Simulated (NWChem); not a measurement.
# [NO3]− (nitrate): levels of theory compared

We compute a comparison of 4 runs (HF/def2-SVP, B3LYP/6-31G*, PBE0/def2-SVP) of [NO3]− (nitrate). Input form: an ASE script.

The results are computed with NWChem 7.3.0.

2 further runs of the same task are left out: 2 set aside as unsound or not needed. Runs told in other sessions of the task aren't counted.

**What is known from experiment.**

Infrared spectroscopy of nitrate enclosed in a cationic sodium tert-butoxide cage, [Na₁₃(OtBu)₁₂]⁺, gives the antisymmetric stretch at 1401 cm⁻¹ and the out-of-plane bend at 834 cm⁻¹ [2]. With ¹⁵N these bands move down to 1369 and 815 cm⁻¹, which confirms their origin [2]. The shifts of 32 and 19 cm⁻¹ test the calculated motion of nitrogen in each mode.

Infrared spectra of UV-photolysed ices, NH₃/O₂ and a water-poor H₂O/CO₂/NH₃/O₂ mixture, show two strong nitrate bands at 1385 and 1335 cm⁻¹ once heating to 160 K has driven off the ammonia; they almost vanish in water-dominated ices [1]. In the free, trigonal planar ion the antisymmetric stretch is doubly degenerate, so the pair probably reflects a degeneracy lifted by the surroundings. A calculation on the isolated ion gives one frequency here, not two.

Raman spectroscopy of the caged ion places the symmetric stretch at 1076 cm⁻¹, unchanged by ¹⁵N [2], as expected for a mode in which nitrogen stays at rest.

All these are observed fundamentals of an ion in contact with its neighbours. Anharmonicity puts the harmonic frequencies of the stretches higher, by roughly 1 to 3%.

Sources

[1] "Origin of the 6.85 micron band near young stellar objects: The ammonium ion (NH4+) revisited" (2002, arXiv:astro-ph/0212230)
[2] "Endohedral Mixed Aggregates: Sodium Alkoxide Cages with Organic or Inorganic Central Anions and Variable Hull" (2021, doi:10.1002/chem.202100912)

The runs below aren't set against these values.

## Step 1: The structure to begin with

[NO3]− has 4 atoms, charge -1, and is taken as a singlet. SMILES: `O=[N+]([O-])[O-]`. The coordinates come from a PBE0-D4/def2-TZVPD relaxation.

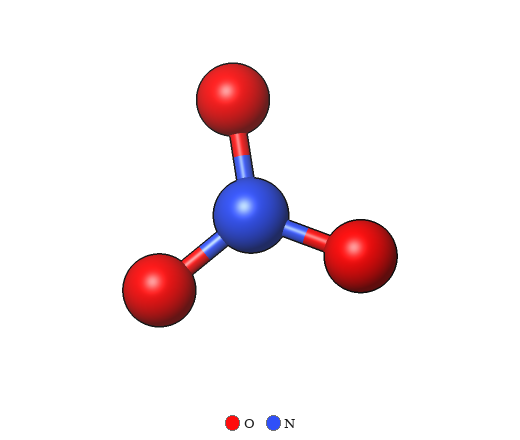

The structure, seen from a chosen angle (oxygen red, nitrogen blue).

## Step 2: Energy and forces at HF/def2-SVP (run 1)

run.py reads:

```python
from ase import Atoms
from ase.calculators.nwchem import NWChem

mol = Atoms(['O', 'N', 'O', 'O'], positions=[
    [0.296520, 0.524040, 1.091530],
    [0.000000, 0.000000, -0.000000],
    [0.470440, -1.113360, -0.305120],
    [-0.766950, 0.589330, -0.786420],
])

calc = NWChem(
    label='work',
    theory='scf',
    memory='2200 mb',
    basis='def2-SVP',
    basispar='spherical bse',
    charge=-1,
    scf={'nopen': '0', 'rhf': None, 'thresh': '1e-08', 'maxiter': '80'},
)
mol.calc = calc

forces = mol.get_forces()
print(f"energy = {mol.get_potential_energy():.6f} eV")
print("forces (eV/A):")
for s, f in zip(mol.symbols, forces):
    print(f"{s:2s} {f[0]:10.5f} {f[1]:10.5f} {f[2]:10.5f}")
print("dipole (e A):", mol.get_dipole_moment().round(4))
```

Started as:

```sh
$ export ASE_NWCHEM_COMMAND="nwchem PREFIX.nwi > PREFIX.nwo"
$ python run.py
```

Standard output:

```text
energy = -7583.427379 eV
forces (eV/A):
O    -0.60565   -1.07050   -2.22951
N     0.00015    0.00010   -0.00015
O    -0.96098    2.27419    0.62334
O     1.56652   -1.20379    1.60632
dipole (e A): [-0. -0.  0.]
```

The calculator wrote work.nwi:

```
title "work"

permanent_dir work

scratch_dir work

start work

geometry units angstrom nocenter noautosym noautoz
  O  2.9652000000000001e-01 5.2403999999999995e-01 1.0915299999999999e+00
  N  0.0000000000000000e+00 0.0000000000000000e+00 -0.0000000000000000e+00
  O  4.7044000000000002e-01 -1.1133599999999999e+00 -3.0512000000000000e-01
  O  -7.6695000000000002e-01 5.8933000000000002e-01 -7.8642000000000001e-01
end

charge -1

memory 2200 mb

basis spherical bse noprint
   * library def2-SVP
end

scf
  nopen 0
  rhf
  thresh 1e-08
  maxiter 80
end

task scf gradient
```

work.nwo:

```text
Northwest Computational Chemistry Package (NWChem) 7.3.0
             --------------------------------------------------------

           Job information
           ---------------

    nwchem branch   = 7.3.0
    use scalapack   = T
    input           = work.nwi
    prefix          = work.
    data base       = work/work.db
    status          = startup
    nproc           =        1

           Memory information
           ------------------

[... 5 lines left out ...]
    hardfail = no
[... 120 lines left out ...]
         Quadratically convergent ROHF
[... 15 lines left out ...]
       Final RHF  results
[... 4 lines left out ...]
      Two-electron energy =    230.025721036059
[... 35 lines left out ...]
                       ROHF Final Molecular Orbital Analysis
[... 220 lines left out ...]
                 ----------------------------------------
                 |  Time  |  1-e(secs)   |  2-e(secs)   |
                 ----------------------------------------
                 |  CPU   |       0.00   |       0.29   |
                 ----------------------------------------
                 |  WALL  |       0.00   |       0.29   |
                 ----------------------------------------

 Task  times  cpu:        2.2s     wall:        2.2s
 Total times  cpu:        2.3s     wall:        2.3s
```

Wall time 3.3 s (1 thread of Intel Xeon Platinum 8559C (Emerald Rapids), shared host); peak memory 0.11 GiB.

## Step 3: Energy and gradient at B3LYP/6-31G(d) (spherical functions) (run 2)

run.py reads:

```python
from ase import Atoms
from ase.calculators.nwchem import NWChem

system = Atoms('ONOO', positions=[
    [0.296520, 0.524040, 1.091530],
    [0.000000, 0.000000, -0.000000],
    [0.470440, -1.113360, -0.305120],
    [-0.766950, 0.589330, -0.786420],
])

calc = NWChem(
    label='no3',
    theory='dft',
    memory='2200 mb',
    basis='6-31G*',
    basispar='spherical bse',
    charge=-1,
    dft={'xc': 'b3lyp', 'mult': '1', 'grid': 'xfine', 'convergence': 'energy 1e-08', 'iterations': '100', 'mulliken': None},
)
system.calc = calc

forces = system.get_forces()
e = system.get_potential_energy()
print(f"E = {e:.6f} eV")
print("forces (eV/A):")
for s, f in zip(system.symbols, forces):
    print(f"{s:2s} {f[0]:10.5f} {f[1]:10.5f} {f[2]:10.5f}")
print("dipole (e A):", system.get_dipole_moment().round(4))
```

Started as:

```sh
$ export ASE_NWCHEM_COMMAND="nwchem PREFIX.nwi > PREFIX.nwo"
$ python run.py
```

Standard output:

```text
E = -7628.125804 eV
forces (eV/A):
O     0.30185    0.53335    1.11118
N     0.00010    0.00010   -0.00010
O     0.47884   -1.13334   -0.31054
O    -0.78084    0.59989   -0.80059
dipole (e A): [-0. -0.  0.]
```

The calculator wrote no3.nwi:

```
title "no3"

permanent_dir no3

scratch_dir no3

start no3

geometry units angstrom nocenter noautosym noautoz
  O  2.9652000000000001e-01 5.2403999999999995e-01 1.0915299999999999e+00
  N  0.0000000000000000e+00 0.0000000000000000e+00 -0.0000000000000000e+00
  O  4.7044000000000002e-01 -1.1133599999999999e+00 -3.0512000000000000e-01
  O  -7.6695000000000002e-01 5.8933000000000002e-01 -7.8642000000000001e-01
end

charge -1

memory 2200 mb

basis spherical bse noprint
   * library 6-31G*
end

dft
  xc b3lyp
  mult 1
  grid xfine
  convergence energy 1e-08
  iterations 100
  mulliken
end

task dft gradient
```

no3.nwo:

```text
Northwest Computational Chemistry Package (NWChem) 7.3.0
             --------------------------------------------------------

           Job information
           ---------------

    nwchem branch   = 7.3.0
    use scalapack   = T
    input           = no3.nwi
    prefix          = no3.
    data base       = no3/no3.db
    status          = startup
    nproc           =        1

           Memory information
           ------------------

[... 5 lines left out ...]
    hardfail = no
[... 89 lines left out ...]
  convergence criterion.
[... 41 lines left out ...]
          Spatial weights used:  Erf1
[... 34 lines left out ...]
 1-e energy   =    -638.850843
[... 36 lines left out ...]
           Coulomb energy =      262.615192066115
[... 462 lines left out ...]
          Convergence on density requested:  1.00D-05
[... 27 lines left out ...]
          total energy or number of iterations.
[... 35 lines left out ...]
                 ----------------------------------------
                 |  Time  |  1-e(secs)   |  2-e(secs)   |
                 ----------------------------------------
                 |  CPU   |       0.00   |       0.73   |
                 ----------------------------------------
                 |  WALL  |       0.00   |       0.73   |
                 ----------------------------------------

 Task  times  cpu:        8.7s     wall:        8.7s
 Total times  cpu:        8.7s     wall:        8.7s
```

It took 9.9 s on 1 thread of Intel Xeon Platinum 8559C (Emerald Rapids), shared host; peak memory 0.13 GiB.

Run 3 isn't shown in full; the table further down has it.

## Step 4: Energy and gradient at B3LYP/6-31G(d) (Cartesian functions) (run 4)

Changes to run.py since step 3:

```diff
@@ -3,3 +3,3 @@
 
-system = Atoms('ONOO', positions=[
+system = Atoms(['O', 'N', 'O', 'O'], positions=[
     [0.296520, 0.524040, 1.091530],
@@ -11,3 +11,3 @@
 calc = NWChem(
-    label='no3',
+    label='mol',
     theory='dft',
@@ -15,3 +15,2 @@
     basis='6-31G*',
-    basispar='spherical bse',
     charge=-1,
@@ -22,4 +21,3 @@
 forces = system.get_forces()
-e = system.get_potential_energy()
-print(f"E = {e:.6f} eV")
+print(f"energy = {system.get_potential_energy():.6f} eV")
 print("forces (eV/A):")
```

Started as:

```sh
$ export ASE_NWCHEM_COMMAND="nwchem PREFIX.nwi > PREFIX.nwo"
$ python run.py
```

Standard output:

```text
energy = -7628.293988 eV
forces (eV/A):
O     0.30704    0.54255    1.13031
N     0.00010    0.00010   -0.00010
O     0.48712   -1.15288   -0.31583
O    -0.79427    0.61023   -0.81437
dipole (e A): [-0. -0.  0.]
```

The calculator wrote mol.nwi:

```
title "mol"

permanent_dir mol

scratch_dir mol

start mol

geometry units angstrom nocenter noautosym noautoz
  O  2.9652000000000001e-01 5.2403999999999995e-01 1.0915299999999999e+00
  N  0.0000000000000000e+00 0.0000000000000000e+00 -0.0000000000000000e+00
  O  4.7044000000000002e-01 -1.1133599999999999e+00 -3.0512000000000000e-01
  O  -7.6695000000000002e-01 5.8933000000000002e-01 -7.8642000000000001e-01
end

charge -1

memory 2200 mb

basis noprint
   * library 6-31G*
end

dft
  xc b3lyp
  mult 1
  grid xfine
  convergence energy 1e-08
  iterations 100
  mulliken
end

task dft gradient
```

mol.nwo:

```text
Northwest Computational Chemistry Package (NWChem) 7.3.0
             --------------------------------------------------------

           Job information
           ---------------

    nwchem branch   = 7.3.0
    use scalapack   = T
    input           = mol.nwi
    prefix          = mol.
    data base       = mol/mol.db
    status          = startup
    nproc           =        1

           Memory information
           ------------------

[... 5 lines left out ...]
    hardfail = no
[... 89 lines left out ...]
  convergence criterion.
[... 41 lines left out ...]
          Spatial weights used:  Erf1
[... 34 lines left out ...]
 1-e energy   =    -638.850844
[... 36 lines left out ...]
           Coulomb energy =      262.535530678452
[... 489 lines left out ...]
          Convergence on density requested:  1.00D-05
[... 27 lines left out ...]
          total energy or number of iterations.
[... 35 lines left out ...]
                 ----------------------------------------
                 |  Time  |  1-e(secs)   |  2-e(secs)   |
                 ----------------------------------------
                 |  CPU   |       0.00   |       0.40   |
                 ----------------------------------------
                 |  WALL  |       0.00   |       0.40   |
                 ----------------------------------------

 Task  times  cpu:        7.0s     wall:        7.0s
 Total times  cpu:        7.0s     wall:        7.0s
```

It took 8.4 s on 1 thread of Intel Xeon Platinum 8559C (Emerald Rapids), shared host; peak memory 0.14 GiB.

## Step 5: All runs side by side

| run | level | iteration cap | module | energy (Eh) | HOMO energy (eV) | LUMO energy (eV) | HOMO–LUMO gap (eV) | wall time |
| --- | --- | --- | --- | --- | --- | --- | --- | --- |
| 1 | HF/def2-SVP | 80 | scf | -278.685818 | -5.68 | 10.23 | 15.90 | 3.3 s |
| 2 | B3LYP/6-31G* (spherical functions) | 100 | dft | -280.328455 | 0.16 | 6.23 | 6.07 | 9.9 s |
| 3 | PBE0/def2-SVP | 100 | dft | -279.841601 | -0.34 | 6.29 | 6.63 | 8.7 s |
| 4 | B3LYP/6-31G* (Cartesian functions) | 100 | dft | -280.334636 | 0.13 | 6.20 | 6.07 | 8.4 s |

## Step 6: What came out

```
                                                    quantity          value
                                         run 4: total energy  -280.33464 Eh
                                          run 4: HOMO energy        0.13 eV
                                          run 4: LUMO energy        6.20 eV
run 4: HOMO–LUMO gap (to an unbound level, set by the basis)        6.07 eV
                             run 4: largest force on an atom     1.291 eV/Å
```

What this shows: The HOMO–LUMO gap runs from 6.07 eV (B3LYP/6-31G*) to 15.90 eV (HF/def2-SVP). The two ends differ in method and basis. The empty levels of an anion lie above zero and hang on the basis. Totals of different functionals can't be ranked against each other. In runs 2, 4 the HOMO lies above zero, from self-interaction, a short basis or an electron that isn't bound. All runs together took 30 s, the longest 9.9 s.
